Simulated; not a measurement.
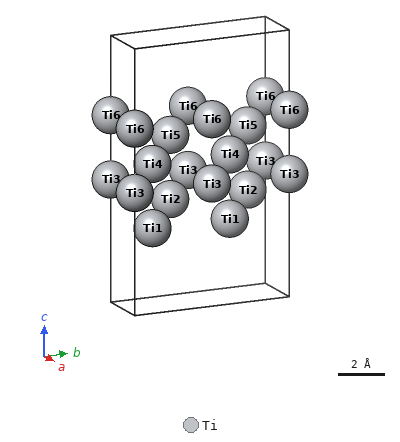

Figure 1. The starting structure (spheres-only view of the 1 × 2 repeat of the cell, with the vacuum cut short, seen slightly off an axis; atoms are numbered from 1 in the order of the input). An atom can appear more than once, as a periodic image.

# Run report: Ti, geometry relaxation (part 1 of 2)

The run: geometry relaxation of Ti (slab, 6 atoms in the cell). Method and program: DFT PBE, scalar-relativistic, plane waves, PAW, no spin polarisation.

The structure derives from an entry of the Crystallography Open Database. The input holds or restrains some coordinates. Forces given for the steps count only the free coordinates. Figures and captions count atoms from 1; the log counts them from 0 in places.

## What the program printed
```
Engine: dft, aarch64-unknown-linux-gnu
Pseudopotentials: kind: paw
Pseudopotential: Ti, paw, valence charge 12, recommended cutoff 420 eV (normal), Ti.paw
Functional definition: PBE
  parameter kappa = 0.804
  parameter beta = 0.06672455060314922
  exchange = pbe_x(kappa = kappa, mu = beta*pi^2/3)
  correlation = pbe_c(beta = beta)
Crystal: 6 atoms, lattice volume = 343.253 Å³
Basis set: ecut = 420 eV, 6705 PW (Γ), exchange–correlation on 64×64×250 points (8 copies of the dense FFT grid, shifted against one another)
Bands: 44, of which v1, the nominal top of the filled ones, is band 36 counted from 1 (35 counted from 0)
Symmetry: 6 space group operations
k-points: 12 of 81 (time reversal used)
Non-local potential: Ti, projectors of the file, l = 0: 3, l = 1: 2, l = 2: 3, l = 3: 1
PAW form: soft (Blöchl's): semilocal exchange-correlation on the pseudo side does not see the compensation charge
PAW one-centre angular grid: Ti, 590 points (default); XC on 64 Gauss nodes
Initial density: superposition of atomic densities (neutral atoms: chi_scale 0, normalization atom), corrected by the library's trained network
Initial wavefunctions: pseudopotential atomic-orbital guess
Functional: x = pbe(κ = 0.804, μ = 0.2195149727645171), c = pbe(β = 0.06672455060314922)
SCF iter   1: F=—  HF=-14992.453674 eV  |F-HF|=—  |Δ(HF+E_count)|=         —  Δρ=9.73e-3  dr2=7.02e-1  ethr=1.77e-3  p=-0.000 e·Å  D=-1.18e-14 V/Å  ΔV_dip=0.00 eV  dr2_dipole=1.44e-8  V_vac-E_F(+/−)=3.27/3.27 eV  ⟨swp⟩=9.4  Hψ=2531  notcnv=0
efield: sawtooth ramp at fractional position 0.9800 (placed from the atoms, in the widest stretch of the axis that holds none; the zero of the levels goes with the place), width 0.0400; the density the first Hamiltonian is built on has a dipole p = -0.000 e·Å; the dipole correction subtracts the counter field D = -1.18e-14 V/Å, which shifts the + side's vacuum level by +0.00 eV against the − side's; the planar-averaged density in the ramp window peaks in size at 6.5e-5 e/Å³
preconditioner: auto → LDOS  [metal: Δε(μ)=0.050 eV  Ē_g=1.820 eV  σ=0.100 eV  W_gap=0.27  n_scr=66 (ndim 8)  ℏωp=9.8 eV  f_vac=0.565  D(μ)=15.45/eV (n_scr^D=136)  β→1.0]
SCF iter   2: F=—  HF=-14992.419454 eV  |F-HF|=—  |Δ(HF+E_count)|=   3.42e-2  Δρ=4.45e-3  dr2=1.42e-1  ethr=9.76e-4  p=0.000 e·Å  D=2.43e-5 V/Å  ΔV_dip=-0.00 eV  dr2_dipole=1.22e-6  V_vac-E_F(+/−)=3.42/3.43 eV  ⟨swp⟩=2.0  Hψ=796  notcnv=0  defer=6
SCF iter   3: F=—  HF=-14992.416481 eV  |F-HF|=—  |Δ(HF+E_count)|=   2.97e-3  Δρ=1.77e-3  dr2=1.60e-2  ethr=1.98e-4  p=-0.000 e·Å  D=-2.91e-5 V/Å  ΔV_dip=0.00 eV  dr2_dipole=1.00e-7  V_vac-E_F(+/−)=3.40/3.40 eV  ⟨swp⟩=2.0  Hψ=742  notcnv=0  defer=6
SCF iter   4: F=—  HF=-14992.416119 eV  |F-HF|=—  |Δ(HF+E_count)|=   3.63e-4  Δρ=8.21e-4  dr2=4.43e-3  ethr=2.23e-5  p=-0.000 e·Å  D=-6.84e-6 V/Å  ΔV_dip=0.00 eV  dr2_dipole=2.52e-9  V_vac-E_F(+/−)=3.42/3.42 eV  ⟨swp⟩=1.8  Hψ=561  notcnv=0  defer=5
SCF iter   5: F=—  HF=-14992.415986 eV  |F-HF|=—  |Δ(HF+E_count)|=   1.33e-4  Δρ=1.73e-4  dr2=3.07e-4  ethr=6.15e-6  p=-0.000 e·Å  D=-7.38e-6 V/Å  ΔV_dip=0.00 eV  dr2_dipole=1.41e-8  V_vac-E_F(+/−)=3.42/3.42 eV  ⟨swp⟩=2.0  Hψ=639  notcnv=0  defer=5
SCF iter   6: F=-14992.416014 eV  HF=-14992.416018 eV  |F-HF|=4.11e-6  |Δ(HF+E_count)|=   3.22e-5  Δρ=4.73e-5  dr2=1.19e-5  ethr=3.12e-8  p=-0.000 e·Å  D=-5.35e-6 V/Å  ΔV_dip=0.00 eV  dr2_dipole=8.49e-10  V_vac-E_F(+/−)=3.42/3.42 eV  ⟨swp⟩=13.0  Hψ=2453  notcnv=0
SCF 1 converged in 6 iterations: F = -14992.416014 eV  dr2 = 1.19e-5
  greatest PAW one-centre occupation: 0.999 electrons in one spin orbital (limit 2), on the Ti atom at site 2 (counted from 0), in its partial waves of l = 0
relax step   1: F+E_penalty+E_count = -14992.41601400 eV  Δ(F+E_penalty+E_count) = +0.000e0 eV  max|allowed force component| = 1.144e0 eV/Å  Δτ_max = 0.0000 Å  (6 SCF iters, dr2 threshold 2.25e-5 eV, accepted)
Initial density: handed on by an earlier stage of this run
Initial wavefunctions: those handed on with the density
SCF iter   1: F=—  HF=-14992.882210 eV  |F-HF|=—  |Δ(HF+E_count)|=         —  Δρ=1.92e-2  dr2=6.59e0  ethr=3.10e-3  p=-0.000 e·Å  D=-5.39e-6 V/Å  ΔV_dip=0.00 eV  dr2_dipole=9.44e-1  V_vac-E_F(+/−)=3.50/3.50 eV  ⟨swp⟩=4.9  Hψ=1305  notcnv=0
efield: sawtooth ramp at fractional position 0.9800 (handed on by an earlier solve), width 0.0400; the density the first Hamiltonian is built on has a dipole p = -0.000 e·Å; the dipole correction subtracts the counter field D = -5.39e-6 V/Å, which shifts the + side's vacuum level by +0.00 eV against the − side's; the planar-averaged density in the ramp window peaks in size at 4.2e-6 e/Å³
preconditioner: auto → LDOS  [metal: Δε(μ)=0.019 eV  Ē_g=1.960 eV  σ=0.100 eV  W_gap=0.11  n_scr=66 (ndim 8)  ℏωp=9.8 eV  f_vac=0.574  D(μ)=13.42/eV (n_scr^D=92)  β→1.0]
SCF iter   2: F=—  HF=-14992.744777 eV  |F-HF|=—  |Δ(HF+E_count)|=   1.37e-1  Δρ=1.12e-2  dr2=1.58e0  ethr=3.10e-3  p=0.029 e·Å  D=1.51e-2 V/Å  ΔV_dip=-0.28 eV  dr2_dipole=1.61e-1  V_vac-E_F(+/−)=3.08/3.37 eV  ⟨swp⟩=2.2  Hψ=808  notcnv=0  defer=11
SCF iter   3: F=—  HF=-14992.652916 eV  |F-HF|=—  |Δ(HF+E_count)|=   9.19e-2  Δρ=2.25e-3  dr2=2.33e-2  ethr=2.19e-3  p=0.016 e·Å  D=8.27e-3 V/Å  ΔV_dip=-0.15 eV  dr2_dipole=3.45e-4  V_vac-E_F(+/−)=3.27/3.43 eV  ⟨swp⟩=2.0  Hψ=622  notcnv=0  defer=11
SCF iter   4: F=—  HF=-14992.656725 eV  |F-HF|=—  |Δ(HF+E_count)|=   3.81e-3  Δρ=1.13e-3  dr2=8.81e-3  ethr=3.24e-5  p=0.011 e·Å  D=5.82e-3 V/Å  ΔV_dip=-0.11 eV  dr2_dipole=6.46e-4  V_vac-E_F(+/−)=3.34/3.45 eV  ⟨swp⟩=2.2  Hψ=680  notcnv=0  defer=11
SCF iter   5: F=—  HF=-14992.656663 eV  |F-HF|=—  |Δ(HF+E_count)|=   6.20e-5  Δρ=3.54e-4  dr2=9.11e-4  ethr=1.22e-5  p=0.010 e·Å  D=5.31e-3 V/Å  ΔV_dip=-0.10 eV  dr2_dipole=1.06e-4  V_vac-E_F(+/−)=3.34/3.44 eV  ⟨swp⟩=2.0  Hψ=586  notcnv=0  defer=11
SCF iter   6: F=—  HF=-14992.656802 eV  |F-HF|=—  |Δ(HF+E_count)|=   1.39e-4  Δρ=1.17e-4  dr2=5.80e-5  ethr=1.27e-6  p=0.009 e·Å  D=4.76e-3 V/Å  ΔV_dip=-0.09 eV  dr2_dipole=1.23e-6  V_vac-E_F(+/−)=3.35/3.44 eV  ⟨swp⟩=2.0  Hψ=625  notcnv=0  defer=11
SCF iter   7: F=-14992.656803 eV  HF=-14992.656804 eV  |F-HF|=1.22e-6  |Δ(HF+E_count)|=   2.06e-6  Δρ=2.83e-5  dr2=4.56e-6  ethr=8.05e-8  p=0.009 e·Å  D=4.66e-3 V/Å  ΔV_dip=-0.09 eV  dr2_dipole=5.26e-7  V_vac-E_F(+/−)=3.36/3.44 eV  ⟨swp⟩=15.9  Hψ=2275  notcnv=0
SCF 2 converged in 7 iterations: F = -14992.656803 eV  dr2 = 4.56e-6
relax step   2: F+E_penalty+E_count = -14992.65680259 eV  Δ(F+E_penalty+E_count) = -2.408e-1 eV  max|allowed force component| = 5.688e-1 eV/Å  Δτ_max = 0.1993 Å  (7 SCF iters, dr2 threshold 8.18e-5 eV, accepted)
SCF iter   1: F=—  HF=-14992.898194 eV  |F-HF|=—  |Δ(HF+E_count)|=         —  Δρ=1.81e-2  dr2=7.58e0  ethr=3.10e-3  p=0.009 e·Å  D=4.66e-3 V/Å  ΔV_dip=-0.09 eV  dr2_dipole=1.71e0  V_vac-E_F(+/−)=3.41/3.49 eV  ⟨swp⟩=4.2  Hψ=1288  notcnv=0  defer=2
efield: sawtooth ramp at fractional position 0.9800 (handed on by an earlier solve), width 0.0400; the density the first Hamiltonian is built on has a dipole p = 0.009 e·Å; the dipole correction subtracts the counter field D = 4.66e-3 V/Å, which shifts the + side's vacuum level by -0.09 eV against the − side's; the planar-averaged density in the ramp window peaks in size at 3.0e-6 e/Å³
preconditioner: auto → LDOS  [metal: Δε(μ)=0.036 eV  Ē_g=1.989 eV  σ=0.100 eV  W_gap=0.19  n_scr=66 (ndim 8)  ℏωp=9.8 eV  f_vac=0.578  D(μ)=13.26/eV (n_scr^D=92)  β→1.0]
SCF iter   2: F=—  HF=-14992.836515 eV  |F-HF|=—  |Δ(HF+E_count)|=   6.17e-2  Δρ=1.52e-2  dr2=2.79e0  ethr=3.10e-3  p=0.031 e·Å  D=1.65e-2 V/Å  ΔV_dip=-0.31 eV  dr2_dipole=3.53e-1  V_vac-E_F(+/−)=3.03/3.34 eV  ⟨swp⟩=2.2  Hψ=777  notcnv=0  defer=12
SCF iter   3: F=—  HF=-14992.711689 eV  |F-HF|=—  |Δ(HF+E_count)|=   1.25e-1  Δρ=4.46e-3  dr2=1.85e-1  ethr=3.10e-3  p=0.023 e·Å  D=1.22e-2 V/Å  ΔV_dip=-0.23 eV  dr2_dipole=1.58e-2  V_vac-E_F(+/−)=3.18/3.41 eV  ⟨swp⟩=2.0  Hψ=575  notcnv=0  defer=12
SCF iter   4: F=—  HF=-14992.707777 eV  |F-HF|=—  |Δ(HF+E_count)|=   3.91e-3  Δρ=1.45e-3  dr2=1.30e-2  ethr=2.56e-4  p=0.018 e·Å  D=9.23e-3 V/Å  ΔV_dip=-0.17 eV  dr2_dipole=6.03e-5  V_vac-E_F(+/−)=3.29/3.46 eV  ⟨swp⟩=2.0  Hψ=664  notcnv=0  defer=12
SCF iter   5: F=—  HF=-14992.707084 eV  |F-HF|=—  |Δ(HF+E_count)|=   6.93e-4  Δρ=4.56e-4  dr2=1.42e-3  ethr=1.80e-5  p=0.016 e·Å  D=8.70e-3 V/Å  ΔV_dip=-0.16 eV  dr2_dipole=2.89e-5  V_vac-E_F(+/−)=3.28/3.44 eV  ⟨swp⟩=2.0  Hψ=662  notcnv=0  defer=12
SCF iter   6: F=—  HF=-14992.707218 eV  |F-HF|=—  |Δ(HF+E_count)|=   1.34e-4  Δρ=1.60e-4  dr2=1.08e-4  ethr=1.97e-6  p=0.016 e·Å  D=8.22e-3 V/Å  ΔV_dip=-0.15 eV  dr2_dipole=9.18e-6  V_vac-E_F(+/−)=3.29/3.44 eV  ⟨swp⟩=2.0  Hψ=629  notcnv=0  defer=12
SCF iter   7: F=—  HF=-14992.707233 eV  |F-HF|=—  |Δ(HF+E_count)|=   1.44e-5  Δρ=6.65e-5  dr2=2.80e-5  ethr=1.51e-7  p=0.015 e·Å  D=8.04e-3 V/Å  ΔV_dip=-0.15 eV  dr2_dipole=1.56e-6  V_vac-E_F(+/−)=3.29/3.44 eV  ⟨swp⟩=2.0  Hψ=657  notcnv=0  defer=12
SCF iter   8: F=-14992.707231 eV  HF=-14992.707235 eV  |F-HF|=4.54e-6  |Δ(HF+E_count)|=   2.68e-6  Δρ=2.49e-5  dr2=5.20e-6  ethr=2.81e-8  p=0.015 e·Å  D=8.01e-3 V/Å  ΔV_dip=-0.15 eV  dr2_dipole=7.97e-7  V_vac-E_F(+/−)=3.29/3.44 eV  ⟨swp⟩=14.7  Hψ=2287  notcnv=0
SCF 3 converged in 8 iterations: F = -14992.707231 eV  dr2 = 5.20e-6
relax step   3: F+E_penalty+E_count = -14992.70723068 eV  Δ(F+E_penalty+E_count) = -5.043e-2 eV  max|allowed force component| = 1.773e-1 eV/Å  Δτ_max = 0.1495 Å  (8 SCF iters, dr2 threshold 2.02e-5 eV, accepted)
SCF iter   1: F=—  HF=-14992.710641 eV  |F-HF|=—  |Δ(HF+E_count)|=         —  Δρ=2.53e-3  dr2=9.45e-2  ethr=2.19e-3  p=0.015 e·Å  D=8.01e-3 V/Å  ΔV_dip=-0.15 eV  dr2_dipole=1.99e-2  V_vac-E_F(+/−)=3.29/3.44 eV  ⟨swp⟩=2.0  Hψ=780  notcnv=0  defer=8
efield: sawtooth ramp at fractional position 0.9800 (handed on by an earlier solve), width 0.0400; the density the first Hamiltonian is built on has a dipole p = 0.015 e·Å; the dipole correction subtracts the counter field D = 8.01e-3 V/Å, which shifts the + side's vacuum level by -0.15 eV against the − side's; the planar-averaged density in the ramp window peaks in size at 2.0e-6 e/Å³
preconditioner: auto → LDOS  [metal: Δε(μ)=0.009 eV  Ē_g=1.922 eV  σ=0.100 eV  W_gap=0.05  n_scr=66 (ndim 8)  ℏωp=9.8 eV  f_vac=0.577  D(μ)=14.70/eV (n_scr^D=112)  β→1.0]
SCF iter   2: F=—  HF=-14992.708952 eV  |F-HF|=—  |Δ(HF+E_count)|=   1.69e-3  Δρ=9.20e-4  dr2=6.18e-3  ethr=1.31e-4  p=0.012 e·Å  D=6.59e-3 V/Å  ΔV_dip=-0.12 eV  dr2_dipole=3.46e-4  V_vac-E_F(+/−)=3.32/3.45 eV  ⟨swp⟩=1.0  Hψ=624  notcnv=0  defer=10
SCF iter   3: F=—  HF=-14992.709075 eV  |F-HF|=—  |Δ(HF+E_count)|=   1.23e-4  Δρ=5.42e-4  dr2=3.15e-3  ethr=8.59e-6  p=0.012 e·Å  D=6.48e-3 V/Å  ΔV_dip=-0.12 eV  dr2_dipole=1.27e-4  V_vac-E_F(+/−)=3.32/3.44 eV  ⟨swp⟩=2.0  Hψ=656  notcnv=0  defer=10
SCF iter   4: F=—  HF=-14992.708978 eV  |F-HF|=—  |Δ(HF+E_count)|=   9.68e-5  Δρ=2.13e-4  dr2=3.97e-4  ethr=4.37e-6  p=0.012 e·Å  D=6.48e-3 V/Å  ΔV_dip=-0.12 eV  dr2_dipole=1.80e-5  V_vac-E_F(+/−)=3.32/3.44 eV  ⟨swp⟩=1.1  Hψ=518  notcnv=0  defer=10
SCF iter   5: F=—  HF=-14992.709095 eV  |F-HF|=—  |Δ(HF+E_count)|=   1.16e-4  Δρ=5.74e-5  dr2=1.70e-5  ethr=5.52e-7  p=0.012 e·Å  D=6.47e-3 V/Å  ΔV_dip=-0.12 eV  dr2_dipole=1.39e-7  V_vac-E_F(+/−)=3.33/3.45 eV  ⟨swp⟩=2.0  Hψ=629  notcnv=0  defer=10
SCF iter   6: F=—  HF=-14992.709098 eV  |F-HF|=—  |Δ(HF+E_count)|=   3.19e-6  Δρ=2.12e-5  dr2=3.46e-6  ethr=4.24e-9  p=0.012 e·Å  D=6.50e-3 V/Å  ΔV_dip=-0.12 eV  dr2_dipole=1.88e-7  V_vac-E_F(+/−)=3.33/3.45 eV  ⟨swp⟩=13.2  Hψ=2584  notcnv=0
SCF iter   7: F=-14992.709098 eV  HF=-14992.709099 eV  |F-HF|=2.09e-7  |Δ(HF+E_count)|=   8.18e-7  Δρ=7.12e-6  dr2=3.47e-7  ethr=4.24e-9  p=0.012 e·Å  D=6.51e-3 V/Å  ΔV_dip=-0.12 eV  dr2_dipole=2.10e-8  V_vac-E_F(+/−)=3.33/3.45 eV  ⟨swp⟩=5.0  Hψ=1737  notcnv=0
SCF 4 converged in 7 iterations: F = -14992.709098 eV  dr2 = 3.47e-7
relax step   4: F+E_penalty+E_count = -14992.70909839 eV  Δ(F+E_penalty+E_count) = -1.868e-3 eV  max|allowed force component| = 6.924e-2 eV/Å  Δτ_max = 0.0227 Å  (7 SCF iters, dr2 threshold 3.05e-6 eV, accepted)
SCF iter   1: F=—  HF=-14992.709406 eV  |F-HF|=—  |Δ(HF+E_count)|=         —  Δρ=5.27e-4  dr2=3.30e-3  ethr=2.03e-4  p=0.012 e·Å  D=6.51e-3 V/Å  ΔV_dip=-0.12 eV  dr2_dipole=1.26e-5  V_vac-E_F(+/−)=3.32/3.44 eV  ⟨swp⟩=2.0  Hψ=736  notcnv=0
efield: sawtooth ramp at fractional position 0.9800 (handed on by an earlier solve), width 0.0400; the density the first Hamiltonian is built on has a dipole p = 0.012 e·Å; the dipole correction subtracts the counter field D = 6.51e-3 V/Å, which shifts the + side's vacuum level by -0.12 eV against the − side's; the planar-averaged density in the ramp window peaks in size at 2.4e-6 e/Å³
preconditioner: auto → LDOS  [metal: Δε(μ)=0.013 eV  Ē_g=1.923 eV  σ=0.100 eV  W_gap=0.07  n_scr=66 (ndim 8)  ℏωp=9.8 eV  f_vac=0.577  D(μ)=14.35/eV (n_scr^D=112)  β→1.0]
SCF iter   2: F=—  HF=-14992.709329 eV  |F-HF|=—  |Δ(HF+E_count)|=   7.74e-5  Δρ=2.43e-4  dr2=5.07e-4  ethr=4.58e-6  p=0.012 e·Å  D=6.49e-3 V/Å  ΔV_dip=-0.12 eV  dr2_dipole=1.42e-6  V_vac-E_F(+/−)=3.33/3.45 eV  ⟨swp⟩=2.0  Hψ=683  notcnv=0
SCF iter   3: F=—  HF=-14992.709315 eV  |F-HF|=—  |Δ(HF+E_count)|=   1.34e-5  Δρ=8.88e-5  dr2=1.10e-4  ethr=7.04e-7  p=0.013 e·Å  D=6.76e-3 V/Å  ΔV_dip=-0.13 eV  dr2_dipole=6.43e-7  V_vac-E_F(+/−)=3.32/3.45 eV  ⟨swp⟩=2.0  Hψ=662  notcnv=0
SCF iter   4: F=—  HF=-14992.709311 eV  |F-HF|=—  |Δ(HF+E_count)|=   4.69e-6  Δρ=2.82e-5  dr2=4.62e-6  ethr=1.52e-7  p=0.013 e·Å  D=6.81e-3 V/Å  ΔV_dip=-0.13 eV  dr2_dipole=1.14e-7  V_vac-E_F(+/−)=3.32/3.45 eV  ⟨swp⟩=2.1  Hψ=620  notcnv=0
SCF iter   5: F=—  HF=-14992.709445 eV  |F-HF|=—  |Δ(HF+E_count)|=   1.34e-4  Δρ=9.72e-6  dr2=7.04e-7  ethr=6.42e-9  p=0.013 e·Å  D=6.81e-3 V/Å  ΔV_dip=-0.13 eV  dr2_dipole=3.09e-8  V_vac-E_F(+/−)=3.32/3.45 eV  ⟨swp⟩=2.0  Hψ=683  notcnv=0
SCF iter   6: F=—  HF=-14992.709445 eV  |F-HF|=—  |Δ(HF+E_count)|=   1.97e-7  Δρ=4.25e-6  dr2=1.14e-7  ethr=9.77e-10  p=0.013 e·Å  D=6.82e-3 V/Å  ΔV_dip=-0.13 eV  dr2_dipole=9.12e-10  V_vac-E_F(+/−)=3.32/3.45 eV  ⟨swp⟩=2.0  Hψ=649  notcnv=0
SCF iter   7: F=-14992.709445 eV  HF=-14992.709445 eV  |F-HF|=6.74e-9  |Δ(HF+E_count)|=   2.28e-8  Δρ=1.41e-6  dr2=1.10e-8  ethr=1.39e-10  p=0.013 e·Å  D=6.83e-3 V/Å  ΔV_dip=-0.13 eV  dr2_dipole=5.27e-10  V_vac-E_F(+/−)=3.32/3.45 eV  ⟨swp⟩=10.7  Hψ=2006  notcnv=0
SCF 5 converged in 7 iterations: F = -14992.709445 eV  dr2 = 1.10e-8
relax step   5: F+E_penalty+E_count = -14992.70944481 eV  Δ(F+E_penalty+E_count) = -3.464e-4 eV  max|allowed force component| = 2.654e-3 eV/Å  Δτ_max = 0.0103 Å  (7 SCF iters, accepted)
```

Timing: a run of the PBE relaxation behind this (6 atoms in its input) took 1.7 min of wall time on one thread of Arm Neoverse V1, with a peak memory of 0.5 GiB. The command was `dft run input.yaml --threads 1 --pin off --max-ram 3072MiB --backend cpu --events-out ev --progress --plain --runs-dir out`. The host was shared, so the time is rough. The program was a development build.
